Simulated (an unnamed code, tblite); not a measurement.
# The cluster Pb2O: spin states and exact exchange

Aim: set other spin states of the cluster Pb2O against its singlet, on many levels of theory.

Method: as each input shows; program: unnamed code, Gaussian basis.

Plan: triplet, relaxed (GFN1-xTB, GFN2-xTB, PBE0-D4/def2-TZVP, PBE-D4/def2-TZVP, r2SCAN-D4/def2-TZVP, B3LYP-D4/def2-TZVP, r2SCANh-D4/def2-TZVP, B2PLYP/def2-TZVP, B97M-V/def2-TZVP, ωB97X-V/def2-TZVP, CCSD(T)/def2-TZVPP, MP2/def2-TZVP, RPA/def2-TZVP); quintet, relaxed (GFN1-xTB, GFN2-xTB, PBE0-D4/def2-TZVP, PBE-D4/def2-TZVP, r2SCAN-D4/def2-TZVP, B3LYP-D4/def2-TZVP, r2SCANh-D4/def2-TZVP, B2PLYP/def2-TZVP, B97M-V/def2-TZVP, ωB97X-V/def2-TZVP, CCSD(T)/def2-TZVPP, MP2/def2-TZVP, RPA/def2-TZVP); broken-symmetry singlet, at the geometry of the singlet (PBE0-D4/def2-TZVP, PBE-D4/def2-TZVP, r2SCAN-D4/def2-TZVP); the singlet's energies come from earlier runs.

### Step 1. The geometry

The singlet was relaxed beforehand with PBE0-D4/def2-TZVP. At that level it is the lowest of the isomers that a small search found.

3 atoms, charge 0, spin multiplicity 1.

Atoms are counted from 1 here; the program's logs count them from 0.

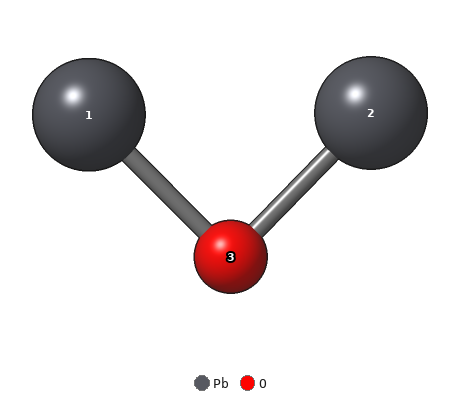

The geometry (lead dark grey, oxygen red); atoms are numbered from 1 in the order of the file.

Pb takes a core potential in the def2 sets. No spin-orbit coupling is included.

### Step 2. Relaxing the triplet

The input, in.yaml:

```yaml
crystal:
  periodic: [false, false, false]
  atoms:
    - {symbol: Pb, position_ang: [-1.391756, 0.721994, 0.027582]}
    - {symbol: Pb, position_ang: [1.540871, 0.266579, -0.116905]}
    - {symbol: O, position_ang: [-0.149115, -0.988573, 0.089323]}
basis:
  gaussian: {orbitals: def2-TZVP}
magnetization: {spin_polarized: true, initial_magnetization: 2}
hamiltonian: {xc: pbe0, dispersion: d4}
scf: {lower_state_search: "off"}
output: {orbitals: {seedname: orbitals}}
relax: {f_tol: 0.02, max_steps: 100}
```

On the command line:

```bash
$ dft run in.yaml --threads 4 --pin off --events-out ev --progress --plain --max-ram 3916MiB
```

Standard output, cut to the lines that bear on the results:

```text
Functional definition: PBE0
  name "PBE0"
  cite "Adamo & Barone, J. Chem. Phys. 110, 6158 (1999) doi:10.1063/1.478522"
  cite "Perdew, Burke & Ernzerhof, Phys. Rev. Lett. 77, 3865 (1996) doi:10.1103/PhysRevLett.77.3865"
  parent pbe
[...]
1011 factors; their error is unknown
[...]
mean field -12542.71553676 eV, -460.9362942181 hartree, gradient 7.8e-6 eV, S^2 2.005733; 0 other end points of the search recorded, 0 dependent functions left out
[...]
reference -12542.71556879 eV, -460.9362953952 hartree; 27, 25 occupied and 104, 106 virtual orbitals, 1011 factors
[...]
relax step   4: F+E_penalty+E_count = -12542.79612692 eV  Δ(F+E_penalty+E_count) = -1.218e-5 eV  max|allowed force component| = 1.033e-2 eV/Å  Δτ_max = 0.0014 Å  (28 SCF iters, accepted)
Total energy: -12542.79615894 eV, -460.9392570286 hartree
Atom 0 at    -1.400059     0.719758     0.028277 Å, force    -0.004365     0.005964    -0.000213 eV/Å
Atom 1 at     1.548135     0.261926    -0.116977 Å, force     0.005923     0.004366    -0.000720 eV/Å
Atom 2 at    -0.148076    -0.981684     0.088701 Å, force    -0.001558    -0.010330     0.000933 eV/Å
Dipole moment:     0.064497     0.427584    -0.038635 e Å
Checks for a lower state left out: stability, starts, cluster_reference, orbital_swaps, neighbouring_geometries, increment
```

Wall time 6.5 s (4 threads of Arm Neoverse V2, shared host).

The steps of the relaxation: (the energy doesn't fall at every step)

```
step  energy from step 1 (eV)  largest force component (eV/Å)
   1                   0.0000                          0.0636
   2                   0.0024                          0.1868
   3                  -0.0006                          0.0215
   4                  -0.0007                          0.0103
```

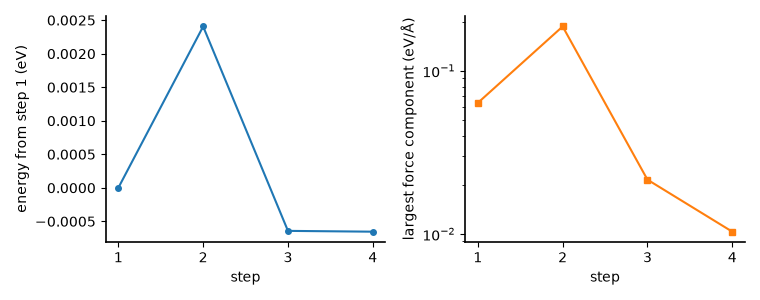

Energy and force, step by step.

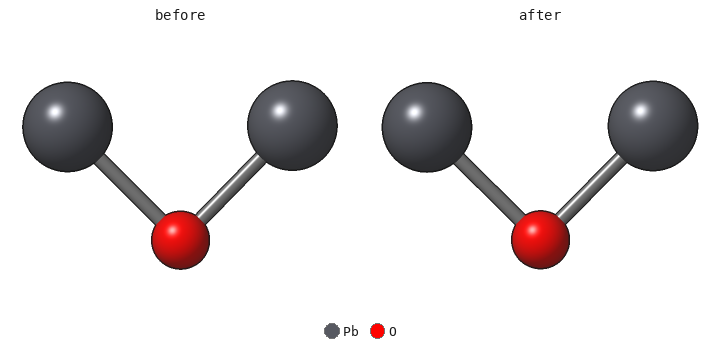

The geometry before (left) and after (right).

Close pairs (by a distance rule), those that changed most:

```
   bond  before (Å)  after (Å)  change (Å)
Pb1–Pb2       2.971      2.987      +0.016
 Pb1–O3       2.115      2.113      -0.002
 Pb2–O3       2.115      2.113      -0.002
```

### Step 3. Triplet, first pass, PBE0-D4/def2-SVP

start.molden holds the orbitals of an earlier run on this state, given as this run's starting guess.

The input, in.yaml:

```yaml
crystal:
  periodic: [false, false, false]
  atoms:
    - {symbol: Pb, position_ang: [-1.400059, 0.719758, 0.028277]}
    - {symbol: Pb, position_ang: [1.548135, 0.261926, -0.116977]}
    - {symbol: O, position_ang: [-0.148076, -0.981684, 0.088701]}
basis:
  gaussian: {orbitals: def2-SVP, initial_orbitals: start.molden}
magnetization: {spin_polarized: true, initial_magnetization: 2}
hamiltonian: {xc: pbe0, dispersion: d4}
output: {orbitals: {seedname: orbitals}}
```

The command is unchanged.

Standard output, cut to the lines that bear on the results:

```text
Functional definition: PBE0
  name "PBE0"
  cite "Adamo & Barone, J. Chem. Phys. 110, 6158 (1999) doi:10.1063/1.478522"
  cite "Perdew, Burke & Ernzerhof, Phys. Rev. Lett. 77, 3865 (1996) doi:10.1103/PhysRevLett.77.3865"
  parent pbe
[...]
821 factors; integrals over basis functions are off by at most 1.5e-4 eV
[...]
mean field -12539.58732070 eV, -460.8213343983 hartree, gradient 2.5e-5 eV, S^2 2.004988; 4 other end points of the search recorded, 0 dependent functions left out
reference -12539.58734537 eV, -460.8213353049 hartree; 27, 25 occupied and 39, 41 virtual orbitals, 821 factors
Total energy: -12539.66729324 eV, -460.8242733346 hartree
```

Run time: 1.8 s. Hardware: 4 threads of Arm Neoverse V2, shared host.

From the report: HOMO -4.19 eV, LUMO -2.83 eV (over both spins); ⟨S²⟩ 2.005 (pure: 2.00).

### Step 4. Triplet, GFN1-xTB

Tight binding, by tblite at 300 K electronic temperature and without a spin-polarisation term:

```python
tblite.interface.Calculator('GFN1-xTB', numbers, positions, charge=0, uhf=2).singlepoint()
```

Energy -214.3468 eV.

### Step 5. Triplet, GFN2-xTB

Tight binding, by tblite at 300 K electronic temperature and without a spin-polarisation term:

```python
tblite.interface.Calculator('GFN2-xTB', numbers, positions, charge=0, uhf=2).singlepoint()
```

Energy -233.8252 eV.

### Step 6. Triplet, PBE0-D4/def2-TZVP

Changes to in.yaml since step 3:

```diff
@@ -7,5 +7,6 @@
 basis:
-  gaussian: {orbitals: def2-SVP, initial_orbitals: start.molden}
+  gaussian: {orbitals: def2-TZVP, initial_orbitals: start.molden}
 magnetization: {spin_polarized: true, initial_magnetization: 2}
 hamiltonian: {xc: pbe0, dispersion: d4}
+scf: {omitted_lower_state_checks: [starts]}
 output: {orbitals: {seedname: orbitals}}
```

Same command.

Standard output, cut to the lines that bear on the results:

```text
Functional definition: PBE0
  name "PBE0"
  cite "Adamo & Barone, J. Chem. Phys. 110, 6158 (1999) doi:10.1063/1.478522"
  cite "Perdew, Burke & Ernzerhof, Phys. Rev. Lett. 77, 3865 (1996) doi:10.1103/PhysRevLett.77.3865"
  parent pbe
[...]
1011 factors; their error is unknown
[...]
mean field -12542.71617905 eV, -460.9363178218 hartree, gradient 2.2e-5 eV, S^2 2.005698; 0 other end points of the search recorded, 0 dependent functions left out
reference -12542.71621108 eV, -460.9363189988 hartree; 27, 25 occupied and 104, 106 virtual orbitals, 1011 factors
Total energy: -12542.79615894 eV, -460.9392570286 hartree
Checks for a lower state left out: starts
```

Wall time 2 s (4 threads of Arm Neoverse V2, shared host).

From the report: HOMO -4.29 eV, LUMO -2.84 eV (over both spins); ⟨S²⟩ 2.006 (pure: 2.00).

### Step 7. Triplet, PBE-D4/def2-TZVP

Changes to in.yaml since step 6:

```diff
@@ -9,3 +9,3 @@
 magnetization: {spin_polarized: true, initial_magnetization: 2}
-hamiltonian: {xc: pbe0, dispersion: d4}
+hamiltonian: {xc: pbe, dispersion: d4}
 scf: {omitted_lower_state_checks: [starts]}
```

Same command.

Standard output, cut to the lines that bear on the results:

```text
Functional definition: PBE
  name "PBE"
  cite "Perdew, Burke & Ernzerhof, Phys. Rev. Lett. 77, 3865 (1996) doi:10.1103/PhysRevLett.77.3865"
  parent pbe
[...]
915 factors; their error is unknown
[...]
mean field -12544.93142093 eV, -461.0177264592 hartree, gradient 2.1e-5 eV, S^2 2.002365; 0 other end points of the search recorded, 0 dependent functions left out
reference -12544.93146265 eV, -461.0177279923 hartree; 27, 25 occupied and 104, 106 virtual orbitals, 915 factors
Total energy: -12545.02629753 eV, -461.0212131099 hartree
Checks for a lower state left out: starts
```

Wall time 1.4 s (4 threads of Arm Neoverse V2, shared host).

HOMO -3.54 eV, LUMO -3.58 eV (over both spins; with the spin held, an empty level of the minority spin lies below the top filled one); ⟨S²⟩ 2.002 (pure: 2.00).

### Step 8. Triplet, r2SCAN-D4/def2-TZVP

Changes to in.yaml since step 7:

```diff
@@ -9,3 +9,3 @@
 magnetization: {spin_polarized: true, initial_magnetization: 2}
-hamiltonian: {xc: pbe, dispersion: d4}
+hamiltonian: {xc: r2scan, dispersion: d4}
 scf: {omitted_lower_state_checks: [starts]}
```

The command is unchanged.

Standard output, cut to the lines that bear on the results:

```text
Functional definition: r2SCAN
  name "r2SCAN"
  cite "Furness, Kaplan, Ning, Perdew & Sun, J. Phys. Chem. Lett. 11, 8208 (2020) doi:10.1021/acs.jpclett.0c02405"
  cite "Furness, Kaplan, Ning, Perdew & Sun, J. Phys. Chem. Lett. 11, 9248 (2020) doi:10.1021/acs.jpclett.0c03077"
  parent r2scan
[...]
915 factors; their error is unknown
[...]
mean field -12549.08899981 eV, -461.1705146652 hartree, gradient 2.3e-5 eV, S^2 2.008962; 0 other end points of the search recorded, 0 dependent functions left out
reference -12549.08902268 eV, -461.1705155053 hartree; 27, 25 occupied and 104, 106 virtual orbitals, 915 factors
Total energy: -12549.10520448 eV, -461.1711101758 hartree
Checks for a lower state left out: starts
```

Run time: 3.5 s. Hardware: 4 threads of Arm Neoverse V2, shared host.

HOMO -3.79 eV, LUMO -3.26 eV (over both spins); ⟨S²⟩ 2.009 (pure: 2.00).

### Step 9. Triplet, B3LYP-D4/def2-TZVP

Changes to in.yaml since step 8:

```diff
@@ -9,3 +9,3 @@
 magnetization: {spin_polarized: true, initial_magnetization: 2}
-hamiltonian: {xc: r2scan, dispersion: d4}
+hamiltonian: {xc: {name: B3LYP}, dispersion: d4}
 scf: {omitted_lower_state_checks: [starts]}
```

Same command.

Standard output, cut to the lines that bear on the results:

```text
Functional definition: B3LYP
  name "B3LYP"
  cite "Stephens, Devlin, Chabalowski & Frisch, J. Phys. Chem. 98, 11623 (1994) doi:10.1021/j100096a001"
  cite "Becke, Phys. Rev. A 38, 3098 (1988) doi:10.1103/PhysRevA.38.3098"
  cite "Lee, Yang & Parr, Phys. Rev. B 37, 785 (1988) doi:10.1103/PhysRevB.37.785"
  cite "Vosko, Wilk & Nusair, Can. J. Phys. 58, 1200 (1980) doi:10.1139/p80-159"
[...]
1011 factors; their error is unknown
[...]
mean field -12548.67961619 eV, -461.1554700946 hartree, gradient 2.1e-5 eV, S^2 2.004715; 0 other end points of the search recorded, 0 dependent functions left out
reference -12548.67981737 eV, -461.1554774878 hartree; 27, 25 occupied and 104, 106 virtual orbitals, 1011 factors
Total energy: -12548.83894778 eV, -461.1613254224 hartree
Checks for a lower state left out: starts
```

Wall time 1.9 s (4 threads of Arm Neoverse V2, shared host).

HOMO -4.13 eV, LUMO -3.16 eV (over both spins); ⟨S²⟩ 2.005 (pure: 2.00).

### Step 10. Triplet, r2SCANh-D4/def2-TZVP

Changes to in.yaml since step 9:

```diff
@@ -9,3 +9,3 @@
 magnetization: {spin_polarized: true, initial_magnetization: 2}
-hamiltonian: {xc: {name: B3LYP}, dispersion: d4}
+hamiltonian: {xc: {name: r2SCANh}, dispersion: d4}
 scf: {omitted_lower_state_checks: [starts]}
```

The command is unchanged.

Standard output, cut to the lines that bear on the results:

```text
Functional definition: r2SCANh
  name "r2SCANh"
  cite "Bursch, Neugebauer, Ehlert & Grimme, J. Chem. Phys. 156, 134105 (2022) doi:10.1063/5.0086040"
  cite "Furness, Kaplan, Ning, Perdew & Sun, J. Phys. Chem. Lett. 11, 8208 (2020) doi:10.1021/acs.jpclett.0c02405"
  cite "Furness, Kaplan, Ning, Perdew & Sun, J. Phys. Chem. Lett. 11, 9248 (2020) doi:10.1021/acs.jpclett.0c03077"
  parent r2scan
[...]
915 factors; their error is unknown
[...]
mean field -12547.52731865 eV, -461.1131239410 hartree, gradient 2.5e-5 eV, S^2 2.010363; 0 other end points of the search recorded, 0 dependent functions left out
reference -12547.52733936 eV, -461.1131247019 hartree; 27, 25 occupied and 104, 106 virtual orbitals, 915 factors
Total energy: -12547.54632886 eV, -461.1138225532 hartree
Checks for a lower state left out: starts
```

Wall time 3.7 s (4 threads of Arm Neoverse V2, shared host).

HOMO -4.08 eV, LUMO -3.00 eV (over both spins); ⟨S²⟩ 2.010 (pure: 2.00).

### Step 11. Triplet, B2PLYP/def2-TZVP

Changes to in.yaml since step 10:

```diff
@@ -9,4 +9,3 @@
 magnetization: {spin_polarized: true, initial_magnetization: 2}
-hamiltonian: {xc: {name: r2SCANh}, dispersion: d4}
+hamiltonian: {xc: {name: B2PLYP}}
 scf: {omitted_lower_state_checks: [starts]}
-output: {orbitals: {seedname: orbitals}}
```

Launched as before.

Standard output, cut to the lines that bear on the results:

```text
Functional definition: B2PLYP
  name "B2PLYP"
  cite "Grimme, J. Chem. Phys. 124, 034108 (2006) doi:10.1063/1.2148954"
  cite "Becke, Phys. Rev. A 38, 3098 (1988) doi:10.1103/PhysRevA.38.3098"
  cite "Lee, Yang & Parr, Phys. Rev. B 37, 785 (1988) doi:10.1103/PhysRevB.37.785"
[...]
1184 factors; integrals over basis functions are off by at most 8.1e-4 eV
[...]
mean field -12522.34661518 eV, -460.1877501564 hartree, gradient 6.7e-6 eV, S^2 2.012936; 0 other end points of the search recorded, 0 dependent functions left out
9 core orbitals not correlated: weight in the atoms' cores, before any rotation towards them, 1.000 or more for the frozen orbitals, at most 0.000 for the correlated occupied ones
reference -12522.34674138 eV, -460.1877547942 hartree; 18, 16 occupied and 104, 106 virtual orbitals, 1184 factors
second order -33.91191208 eV of doubles, -0.00000000 eV of singles
Total energy: -12531.50295764 eV, -460.5242395355 hartree
Checks for a lower state left out: starts
```

Run time: 3.5 s. Hardware: 4 threads of Arm Neoverse V2, shared host.

From the report: ⟨S²⟩ 2.013 (pure: 2.00).

### Step 12. Triplet, B97M-V/def2-TZVP

Changes to in.yaml since step 11:

```diff
@@ -9,3 +9,4 @@
 magnetization: {spin_polarized: true, initial_magnetization: 2}
-hamiltonian: {xc: {name: B2PLYP}}
+hamiltonian: {xc: {name: B97M-V}}
 scf: {omitted_lower_state_checks: [starts]}
+output: {orbitals: {seedname: orbitals}}
```

The command is unchanged.

Standard output, cut to the lines that bear on the results:

```text
Functional definition: B97M-V
  name "B97M-V"
  cite "Mardirossian & Head-Gordon, J. Chem. Phys. 142, 074111 (2015) doi:10.1063/1.4907719"
  cite "Becke, J. Chem. Phys. 107, 8554 (1997) doi:10.1063/1.475007"
  cite "Vydrov & Van Voorhis, J. Chem. Phys. 133, 244103 (2010) doi:10.1063/1.3521275"
  # Of w^i u^j: cxij and so on, Table III.
[...]
  gx(w, u) = cx00 + cx01*u + cx02*u^2 + (cx10 + cx11*u)*w
[...]
      + integral(e_c_pw_mod_opposite_spin*gos(b97_w_opposite, b97_u_opposite)) + vv10(b, c)
[...]
915 factors; their error is unknown
[...]
mean field -12544.20887628 eV, -460.9911734331 hartree, gradient 1.4e-5 eV, S^2 2.002972; 0 other end points of the search recorded, 0 dependent functions left out
reference -12544.20893458 eV, -460.9911755757 hartree; 27, 25 occupied and 104, 106 virtual orbitals, 915 factors
Total energy: -12544.20893458 eV, -460.9911755757 hartree
Checks for a lower state left out: starts
```

It took 5.5 s on 4 threads of Arm Neoverse V2, shared host.

From the report: HOMO -3.47 eV, LUMO -3.64 eV (over both spins; with the spin held, an empty level of the minority spin lies below the top filled one); ⟨S²⟩ 2.003 (pure: 2.00).

### Step 13. Triplet, ωB97X-V/def2-TZVP

Changes to in.yaml since step 12:

```diff
@@ -9,3 +9,3 @@
 magnetization: {spin_polarized: true, initial_magnetization: 2}
-hamiltonian: {xc: {name: B97M-V}}
+hamiltonian: {xc: {name: wB97X-V}}
 scf: {omitted_lower_state_checks: [starts]}
```

The command is unchanged.

Standard output, cut to the lines that bear on the results:

```text
Functional definition: wB97X-V
  name "wB97X-V"
  cite "Mardirossian & Head-Gordon, Phys. Chem. Chem. Phys. 16, 9904 (2014) doi:10.1039/C3CP54374A"
  cite "Becke, J. Chem. Phys. 107, 8554 (1997) doi:10.1063/1.475007"
  cite "Vydrov & Van Voorhis, J. Chem. Phys. 133, 244103 (2010) doi:10.1063/1.3521275"
[...]
      + integral(e_c_pw_opposite_spin*poly(b97_u_opposite, cos0, cos1)) + vv10(b, c)
[...]
985 factors; their error is unknown
291 factors; integrals over basis functions are off by at most 2.1e-5 eV
[...]
mean field -12542.09830855 eV, -460.9136114998 hartree, gradient 8.5e-6 eV, S^2 2.008394; 0 other end points of the search recorded, 0 dependent functions left out
reference -12542.09830977 eV, -460.9136115444 hartree; 27, 25 occupied and 104, 106 virtual orbitals, 985 factors
Total energy: -12542.09830977 eV, -460.9136115444 hartree
Checks for a lower state left out: starts
```

It took 14 s on 4 threads of Arm Neoverse V2, shared host; peak memory 0.67 GiB.

Report: HOMO -5.79 eV, LUMO -1.15 eV (over both spins); ⟨S²⟩ 2.008 (pure: 2.00).

### Step 14. Triplet, CCSD(T)/def2-TZVPP

The input, in.yaml:

```yaml
crystal:
  periodic: [false, false, false]
  atoms:
    - {symbol: Pb, position_ang: [-1.400059, 0.719758, 0.028277]}
    - {symbol: Pb, position_ang: [1.548135, 0.261926, -0.116977]}
    - {symbol: O, position_ang: [-0.148076, -0.981684, 0.088701]}
basis:
  gaussian: {orbitals: def2-TZVPP, initial_orbitals: start.molden}
magnetization: {spin_polarized: true, initial_magnetization: 2}
correlation: {method: ccsd_t}
scf: {omitted_lower_state_checks: [starts, cluster_reference]}
output: {orbitals: {seedname: orbitals}}
```

Launched as before.

Standard output, cut to the lines that bear on the results:

```text
Functional definition: HF
  name "HF"
  cite "Fock, Z. Phys. 61, 126 (1930) doi:10.1007/BF01340294"
  parent pbe
[...]
1184 factors; integrals over basis functions are off by at most 8.1e-4 eV
[...]
mean field -12478.15495792 eV, -458.5637367065 hartree, gradient 3.0e-6 eV, S^2 2.042344; 2 other end points of the search recorded, 0 dependent functions left out
[...]
reference -12478.15495792 eV, -458.5637367065 hartree; 18, 16 occupied and 104, 106 virtual orbitals, 1184 factors
second order -27.80240953 eV of doubles, -0.00000000 eV of singles
cycle   1  -24.74412249 eV  change     3.1e0 eV  update   2.0e-1
[...]
cycle  16  -25.94024042 eV  change    1.6e-5 eV  update   2.8e-5
perturbative correction -0.95936999 eV, -0.0352561967 hartree
Total energy: -12505.05456833 eV, -459.5522791557 hartree
Checks for a lower state left out: starts, cluster_reference
```

It took 27 s on 4 threads of Arm Neoverse V2, shared host; peak memory 1.4 GiB.

From the report: Hartree-Fock HOMO -6.02 eV, LUMO -0.20 eV (over both spins); ⟨S²⟩ 2.042 (pure: 2.00); T1 0.038; the next solution that the search met lies 0.042 eV higher.

### Step 15. Triplet, MP2/def2-TZVP

The input, in.yaml:

```yaml
crystal:
  periodic: [false, false, false]
  atoms:
    - {symbol: Pb, position_ang: [-1.400059, 0.719758, 0.028277]}
    - {symbol: Pb, position_ang: [1.548135, 0.261926, -0.116977]}
    - {symbol: O, position_ang: [-0.148076, -0.981684, 0.088701]}
basis:
  gaussian: {orbitals: def2-TZVP, initial_orbitals: start.molden}
magnetization: {spin_polarized: true, initial_magnetization: 2}
correlation: {method: mp2}
scf: {omitted_lower_state_checks: [starts]}
output: {orbitals: {seedname: orbitals}}
```

Launched as before.

Standard output, cut to the lines that bear on the results:

```text
Functional definition: HF
  name "HF"
  cite "Fock, Z. Phys. 61, 126 (1930) doi:10.1007/BF01340294"
  parent pbe
[...]
1184 factors; integrals over basis functions are off by at most 8.1e-4 eV
[...]
mean field -12478.15495792 eV, -458.5637367065 hartree, gradient 3.0e-6 eV, S^2 2.042344; 2 other end points of the search recorded, 0 dependent functions left out
9 core orbitals not correlated: weight in the atoms' cores, before any rotation towards them, 1.000 or more for the frozen orbitals, at most 0.000 for the correlated occupied ones
reference -12478.15495792 eV, -458.5637367065 hartree; 18, 16 occupied and 104, 106 virtual orbitals, 1184 factors
second order -27.80240953 eV of doubles, -0.00000000 eV of singles
Total energy: -12505.95736745 eV, -459.5854564115 hartree
Checks for a lower state left out: starts
```

It took 3.9 s on 4 threads of Arm Neoverse V2, shared host.

From the report: Hartree-Fock HOMO -6.02 eV, LUMO -0.20 eV (over both spins); ⟨S²⟩ 2.042 (pure: 2.00); the next solution that the search met lies 0.042 eV higher.

### Step 16. Triplet, RPA/def2-TZVP

Changes to in.yaml since step 15:

```diff
@@ -9,4 +9,4 @@
 magnetization: {spin_polarized: true, initial_magnetization: 2}
-correlation: {method: mp2}
+hamiltonian: {xc: pbe}
+correlation: {method: rpa}
 scf: {omitted_lower_state_checks: [starts]}
-output: {orbitals: {seedname: orbitals}}
```

The command is unchanged.

Standard output, cut to the lines that bear on the results:

```text
Functional definition: PBE
  name "PBE"
  cite "Perdew, Burke & Ernzerhof, Phys. Rev. Lett. 77, 3865 (1996) doi:10.1103/PhysRevLett.77.3865"
  parent pbe
[...]
1184 factors; integrals over basis functions are off by at most 8.1e-4 eV
[...]
mean field -12544.93141777 eV, -461.0177263430 hartree, gradient 1.6e-6 eV, S^2 2.002365; 0 other end points of the search recorded, 0 dependent functions left out
9 core orbitals not correlated: weight in the atoms' cores, before any rotation towards them, 1.000 or more for the frozen orbitals, at most 0.000 for the correlated occupied ones
reference -12476.52376349 eV, -458.5037914168 hartree; 18, 16 occupied and 104, 106 virtual orbitals, 1184 factors
Total energy: -12512.82794356 eV, -459.8379454264 hartree
Checks for a lower state left out: starts
```

Wall time 2.9 s (4 threads of Arm Neoverse V2, shared host).

From the report: ⟨S²⟩ 2.002 (pure: 2.00).

(Continued in part 2 of 3.)
